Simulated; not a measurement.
Single-point calculation, with input and output: CH4GeSi

The run: single-point calculation of CH4GeSi. Method and program: RHF-CCSD(T), frozen core/def2-TZVPP.

The geometry comes from this level: PBE0-D4/def2-TZVP.

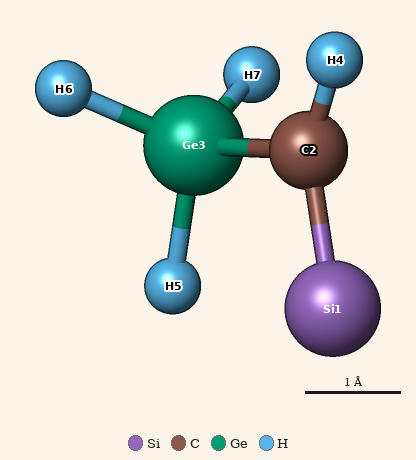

Fig. 1: The input geometry (ball-and-stick view, seen at a tilt; atoms are numbered from 1 in the order of the input). Sticks mark near contacts.

**Input**
```yaml
crystal:
  periodic: [false, false, false]
  atoms:
    - {symbol: Si, position_ang: [-1.104972, -0.848158, -0.764688]}
    - {symbol: C, position_ang: [-0.324758, -0.409963, 0.671505]}
    - {symbol: Ge, position_ang: [0.790045, 1.072163, 0.068781]}
    - {symbol: H, position_ang: [-0.259716, -0.672760, 1.719523]}
    - {symbol: H, position_ang: [0.503775, 1.231392, -1.450779]}
    - {symbol: H, position_ang: [0.422906, 2.397762, 0.757949]}
    - {symbol: H, position_ang: [2.291268, 0.780337, 0.236484]}
basis:
  gaussian: {orbitals: def2-TZVPP}
correlation: {method: ccsd_t}
```

Launch command:
```bash
dft run in.yaml --threads 2 --pin off --events-out ev --progress --plain --max-ram 4352MiB
```

**What the program printed**
```
Functional definition: HF
  name "HF"
  cite "Fock, Z. Phys. 61, 126 (1930) doi:10.1007/BF01340294"
  parent pbe
  exchange = exact_x
  correlation = 0
1061 factors; integrals over basis functions are off by at most 1.1e-3 eV
mean field evaluation 1: about -65424.1512 eV, gradient 3.5e1 eV
mean field evaluation 2: about -65424.2938 eV, gradient 3.6e1 eV
mean field evaluation 4: about -65427.8097 eV, gradient 3.5e0 eV
mean field evaluation 8: about -65427.8923 eV, gradient 4.7e-1 eV
mean field evaluation 16: about -65427.8945 eV, gradient 2.6e-6 eV
mean field -65427.89445542 eV, -2404.4307726169 hartree, gradient 2.6e-6 eV, S^2 0.000000; 0 other end points of the search recorded, 0 dependent functions left out; unrestricted orbitals would lower it
15 core orbitals not correlated: weight in the atoms' cores, before any rotation towards them, 1.000 or more for the frozen orbitals, at most 0.000 for the correlated occupied ones
reference -65427.89445542 eV, -2404.4307726169 hartree; 13, 13 occupied and 149, 149 virtual orbitals, 1061 factors
second order -14.35323384 eV of doubles, -0.00000000 eV of singles
cycle   1  -14.50842179 eV  change   -1.6e-1 eV  update   1.1e-1
cycle   2  -15.05857332 eV  change   -5.5e-1 eV  update   3.5e-2
cycle   3  -15.14378610 eV  change   -8.5e-2 eV  update   1.7e-2
cycle   4  -15.13480381 eV  change    9.0e-3 eV  update   4.4e-3
cycle   5  -15.13561939 eV  change   -8.2e-4 eV  update   2.2e-3
cycle   6  -15.13545272 eV  change    1.7e-4 eV  update   7.6e-4
cycle   7  -15.13534632 eV  change    1.1e-4 eV  update   3.7e-4
cycle   8  -15.13543761 eV  change   -9.1e-5 eV  update   1.6e-4
cycle   9  -15.13544177 eV  change   -4.2e-6 eV  update   5.8e-5
cycle  10  -15.13540352 eV  change    3.8e-5 eV  update   2.7e-5
cycle  11  -15.13541396 eV  change   -1.0e-5 eV  update   1.2e-5
```

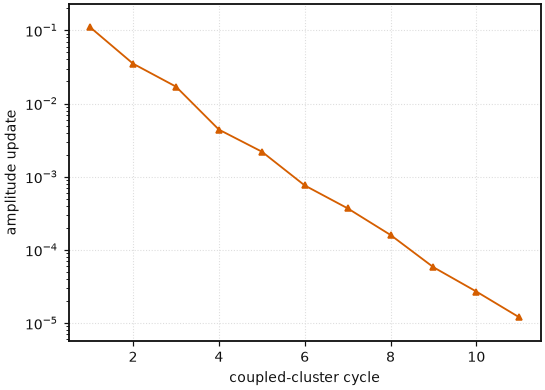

Fig. 2: Convergence of the coupled-cluster equations: amplitude update against the coupled-cluster cycle. The residual falls at every step.

```
perturbative correction -0.70596742 eV, -0.0259438241 hartree
Total energy: -65443.73583679 eV, -2405.0129326447 hartree
```

**Results in brief**

| quantity | value |
| --- | --- |
| outcome | converged |
| total energy | −65443.7358 eV |
| mean-field energy | −65427.8945 eV |
| CCSD correlation | −15.1354 eV |
| (T) correction | −0.7060 eV |
| T1 diagnostic | 0.014 |
| SCF solution under orbital rotations | stable within restricted orbitals |
| hardware | 2 threads of Arm Neoverse V2, 23 GiB of memory available, shared host |
| wall time | 42 s (CPU time 83 s) |
| peak memory | 1.5 GiB |
